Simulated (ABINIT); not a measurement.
# KMgH3 (Pm-3m): G0W0 in ABINIT against the wavefunction cutoff in GW, part 2 of 2

How does the gap of KMgH3 (Pm-3m) converge in the wavefunction cutoff in GW?

ABINIT 10.8.3; LDA and many-body steps on it, plane waves. Known limits of the many-body steps: not at the basis limit; coarse k mesh.

So far. Step 2 (Screening, 2×2×2 mesh, 37 bands, screening to 106.1 eV): Local fields lower ε∞ by 11 %. On a Γ-centred mesh this coarse the value itself is usually too large, while a short band sum pulls it down. Step 5 (19 Ha): The gap on the mesh goes from 2.05 eV to 4.20 eV, a correction of +2.15 eV.

### 6. Screening, 2×2×2 mesh, 37 bands, screening to 106.1 eV

This step: RPA screening on LDA, plane waves, norm-conserving pseudopotentials.

File run.abi:

```
acell 3*1.0 Angstrom
rprim 
  4.025000000000 0.000000000000 0.000000000000
  0.000000000000 4.025000000000 0.000000000000
  0.000000000000 0.000000000000 4.025000000000
ntypat 3
znucl 19 12 1
natom 5
typat 1 2 3 3 3
xred 
  0.000000000000 0.000000000000 0.000000000000
  0.500000000000 0.500000000000 0.500000000000
  0.000000000000 0.500000000000 0.500000000000
  0.500000000000 0.000000000000 0.500000000000
  0.500000000000 0.500000000000 0.000000000000
pp_dirpath "pseudos"
pseudos "K.upf, Mg.upf, H.upf"
ecut 38
ngkpt 2 2 2
nshiftk 1
shiftk 0 0 0
kptopt 1
chksymbreak 0
istwfk *1
occopt 1
irdwfk 1
optdriver 3
nband 37
ecuteps 3.9
inclvkb 2
awtr 1
symchi 1
ecutwfn 28.5
indata_prefix "in"
outdata_prefix "out"
tmpdata_prefix "tmp"
```

The run is started by

```
OMP_NUM_THREADS=1 mpirun -n 4 abinit run.abi > log
```

Log:

```text
.Version 10.8.3 of ABINIT. v10.8.2 released Aug 2026.

 Symmetries : space group Pm -3 m (#221); Bravais cP (primitive cubic)
[... echo of the input left out ...]
== DATASET  1 ==================================================================
-   mpi_nproc: 4, omp_nthreads: 1 (-1 if OMP is not activated)

--- !DatasetInfo
iteration_state: {dtset: 1, }
dimensions: {natom: 5, nkpt: 4, mband: 37, nsppol: 1, nspinor: 1, nspden: 1, mpw: 3218, }
cutoff_energies: {ecut:  28.5, pawecutdg:  -1.0, }
[...]
--------------------------------------------------------------------------------
[... chi0 elements left out ...]
 For q-point:  0.000010 0.000020 0.000030
  dielectric constant =   4.3593
  dielectric constant without local fields =   4.9086

  Average fulfillment of the sum rule on Im[epsilon] for q-point    1 :     34.87  [%]
[... wings left out ...]
  q-point number  2        q = ( 0.500000, 0.000000, 0.000000) [r.l.u.]
--------------------------------------------------------------------------------
[... chi0 elements left out ...]
  Average fulfillment of the sum rule on Im[epsilon] for q-point    2 :     44.15  [%]

 [... 2 further q-points ...]
```

Elapsed: 3.3 s, on 4 MPI ranks of Arm Neoverse V1, shared host; peak memory 0.45 GiB; 13 s of CPU time.

Numbers from this step:

| Quantity | Value |
| --- | --- |
| ε∞ with local fields, on this mesh, along the program's q direction | 4.359 |
| the same without local fields | 4.909 |
| plasma frequency | 21.57 eV |
| plane waves in the screening matrix | 171 |

### 7. 28.5 Ha

This step: G0W0 on LDA, plane waves, norm-conserving pseudopotentials.

Changes to run.abi since step 6:

```diff
@@ -26,8 +26,19 @@
 irdwfk 1
-optdriver 3
+optdriver 4
 nband 37
+gwcalctyp 0
+ecutsigx 28.5
+symsigma 1
+nkptgw 3
+kptgw 
+  0.5000000000 0.0000000000 0.0000000000
+  0.5000000000 0.5000000000 0.5000000000
+  0.0000000000 0.0000000000 0.0000000000
+bdgw 
+  10 13
+  9 15
+  10 14
 ecuteps 3.9
-inclvkb 2
-awtr 1
-symchi 1
+irdscr 1
+ppmodel 1
 ecutwfn 28.5
```

Log:

```text
.Version 10.8.3 of ABINIT. v10.8.2 released Aug 2026.

 Symmetries : space group Pm -3 m (#221); Bravais cP (primitive cubic)
[... echo of the input left out ...]
== DATASET  1 ==================================================================
-   mpi_nproc: 4, omp_nthreads: 1 (-1 if OMP is not activated)

--- !DatasetInfo
iteration_state: {dtset: 1, }
dimensions: {natom: 5, nkpt: 4, mband: 37, nsppol: 1, nspinor: 1, nspden: 1, mpw: 3218, }
cutoff_energies: {ecut:  28.5, pawecutdg:  -1.0, }
[...]
Band     E0 <VxcDFT>   SigX SigC(E0)      Z dSigC/dE  Sig(E)    E-E0       E
[...]
13   7.350  -9.305  -4.137  -3.292   0.816  -0.225  -7.773   1.532   8.882
       14   7.350  -9.305  -4.137  -3.292   0.816  -0.225  -7.773   1.532   8.882

== END DATASET(S) ==============================================================
================================================================================

 -outvars: echo values of variables after computation  --------
           etotal      0.0000000000E+00
            nband          37
             nkpt           4
          spgroup         221
 [... the other variables as echoed above ...]

 Calculation completed.
```

Elapsed: 4 s, on 4 MPI ranks; peak memory 0.39 GiB; 16 s of CPU time.

This step gave:

```yaml
g0w0_gap_on_the_points_computed: 4.143 eV
starting_gap_on_the_mesh: 2.048 eV
k_of_the_valence_top: 0.5, 0, 0
k_of_the_conduction_bottom: 0.5, 0.5, 0.5
least_direct_g0w0_gap_on_the_computed_points: 6.421 eV
```

Against the run before, the gap moves by −0.052 eV.

### 8. Screening, 2×2×2 mesh, 37 bands, screening to 106.1 eV

This step: RPA screening on LDA, plane waves, norm-conserving pseudopotentials.

Changes to run.abi since step 7:

```diff
@@ -26,20 +26,8 @@
 irdwfk 1
-optdriver 4
+optdriver 3
 nband 37
-gwcalctyp 0
-ecutsigx 28.5
-symsigma 1
-nkptgw 3
-kptgw 
-  0.5000000000 0.0000000000 0.0000000000
-  0.5000000000 0.5000000000 0.5000000000
-  0.0000000000 0.0000000000 0.0000000000
-bdgw 
-  10 13
-  9 15
-  10 14
 ecuteps 3.9
-irdscr 1
-ppmodel 1
-ecutwfn 28.5
+inclvkb 2
+awtr 1
+symchi 1
 indata_prefix "in"
```

Log:

```text
.Version 10.8.3 of ABINIT. v10.8.2 released Aug 2026.

 Symmetries : space group Pm -3 m (#221); Bravais cP (primitive cubic)
[... echo of the input left out ...]
== DATASET  1 ==================================================================
-   mpi_nproc: 4, omp_nthreads: 1 (-1 if OMP is not activated)

--- !DatasetInfo
iteration_state: {dtset: 1, }
dimensions: {natom: 5, nkpt: 4, mband: 37, nsppol: 1, nspinor: 1, nspden: 1, mpw: 4950, }
cutoff_energies: {ecut:  38.0, pawecutdg:  -1.0, }
[...]
--------------------------------------------------------------------------------
[... chi0 elements left out ...]
 For q-point:  0.000010 0.000020 0.000030
  dielectric constant =   4.3584
  dielectric constant without local fields =   4.9076

  Average fulfillment of the sum rule on Im[epsilon] for q-point    1 :     34.87  [%]
[... wings left out ...]
  q-point number  2        q = ( 0.500000, 0.000000, 0.000000) [r.l.u.]
--------------------------------------------------------------------------------
[... chi0 elements left out ...]
  Average fulfillment of the sum rule on Im[epsilon] for q-point    2 :     44.15  [%]

 [... 2 further q-points ...]
```

Elapsed: 3.9 s, on 4 MPI ranks; peak memory 0.48 GiB.

This step gave:

| Quantity | Value |
| --- | --- |
| ε∞ with local fields, on this mesh, along the program's q direction | 4.358 |
| the same without local fields | 4.908 |
| plasma frequency | 21.57 eV |
| plane waves in the screening matrix | 171 |

### 9. 38 Ha

This step: G0W0 on LDA, plane waves, norm-conserving pseudopotentials.

Changes to run.abi since step 8:

```diff
@@ -26,8 +26,19 @@
 irdwfk 1
-optdriver 3
+optdriver 4
 nband 37
+gwcalctyp 0
+ecutsigx 38
+symsigma 1
+nkptgw 3
+kptgw 
+  0.5000000000 0.0000000000 0.0000000000
+  0.5000000000 0.5000000000 0.5000000000
+  0.0000000000 0.0000000000 0.0000000000
+bdgw 
+  10 13
+  9 15
+  10 14
 ecuteps 3.9
-inclvkb 2
-awtr 1
-symchi 1
+irdscr 1
+ppmodel 1
 indata_prefix "in"
```

Log:

```text
.Version 10.8.3 of ABINIT. v10.8.2 released Aug 2026.

 Symmetries : space group Pm -3 m (#221); Bravais cP (primitive cubic)
[... echo of the input left out ...]
== DATASET  1 ==================================================================
-   mpi_nproc: 4, omp_nthreads: 1 (-1 if OMP is not activated)

--- !DatasetInfo
iteration_state: {dtset: 1, }
dimensions: {natom: 5, nkpt: 4, mband: 37, nsppol: 1, nspinor: 1, nspden: 1, mpw: 4950, }
cutoff_energies: {ecut:  38.0, pawecutdg:  -1.0, }
[...]
Band     E0 <VxcDFT>   SigX SigC(E0)      Z dSigC/dE  Sig(E)    E-E0       E
[...]
13   7.350  -9.313  -4.160  -3.292   0.816  -0.225  -7.793   1.520   8.870
       14   7.350  -9.313  -4.160  -3.292   0.816  -0.225  -7.793   1.520   8.870

== END DATASET(S) ==============================================================
================================================================================

 -outvars: echo values of variables after computation  --------
           etotal      0.0000000000E+00
            nband          37
             nkpt           4
          spgroup         221
 [... the other variables as echoed above ...]

 Calculation completed.
```

It took 4.5 s on 4 MPI ranks; peak memory 0.63 GiB.

Numbers from this step:

| Item | Value |
| --- | --- |
| G0W0 gap on the points computed | 4.135 eV |
| starting gap on the mesh | 2.048 eV |
| k of the valence top | 0.5, 0, 0 |
| k of the conduction bottom | 0.5, 0.5, 0.5 |
| least direct G0W0 gap on the computed points | 6.418 eV |

Against the run before, the gap moves by −0.008 eV.

### 10. Side by side

Times are wall times on 4 MPI ranks of Arm Neoverse V1, shared host, good to a factor of about two. A run's time includes the screening step that it read.

```
    run   mesh  bands  screening cutoff (eV)  DFT gap (eV)  gap on the mesh (eV)  direct (eV)  ε∞ used   time
11.4 Ha  2×2×2     37                  106.1         2.048                 4.309        6.569     4.39  6.2 s
  19 Ha  2×2×2     37                  106.1         2.048                 4.195        6.460     4.37  6.8 s
28.5 Ha  2×2×2     37                  106.1         2.048                 4.143        6.421     4.36  7.3 s
  38 Ha  2×2×2     37                  106.1         2.048                 4.135        6.418     4.36  8.3 s
```

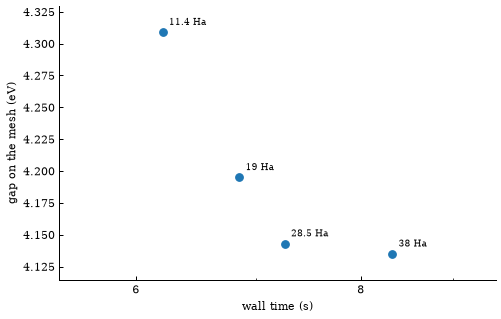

Result against wall time.

### 11. What came out

```json
{
 "11.4 Ha": "4.309 eV",
 "19 Ha": "4.195 eV",
 "28.5 Ha": "4.143 eV",
 "38 Ha": "4.135 eV",
 "known limits": "not at the basis limit; coarse k mesh"
}
```

In words: The setting moved: wavefunction cutoff in GW. From 11.4 Ha to 38 Ha the gap moves by −0.17 eV. It holds to 0.03 eV from 28.5 Ha on. Bands and screening cutoff are coupled, so a series along one setting does not show full convergence. The exchange cutoff follows the wavefunction cutoff here. Bands and cutoff are finite, so the gap is not at the basis limit. The miss can reach some tenths of an eV and take either sign; the mesh is an error of its own. In the G0W0 runs levels were corrected at 3 k points alone, so a gap called «on the mesh» is the least over those, and an edge elsewhere would be missed. The 2×2×2 mesh is coarse for this cell, which bears on the long-range parts of exchange and screening. This is the ideal cubic cell; many perovskites, halides above all, are cubic only on average, and local tilts or off-centring can widen the gap.

[Paths, hosts, dates, memory and timing lines, banners, echoed tables and standing remarks are left out of the program output.]

[Logs are printed without paths, hosts, clocks, repeated set-up lines and the standing remarks that a program may print on its own settings, such as how far it seeks lower states.]

[Runs of the session that timed out or met a known fault of the program may be left out.]

[Hosts, paths, dates, database ids (printed as entryN), source tags and the programs' standing remarks are cut or masked in the printed files.]

[G0W0 gaps are taken among the corrected bands and points alone; a level outside them can change the order at an edge.]

[Where the unnamed code stands beside ABINIT at settings called matched, ABINIT's density can come from a denser mesh and the files from another edition; pairs whose starting gaps differed by over 0.03 eV were left out, so agreement reads better than it is.]
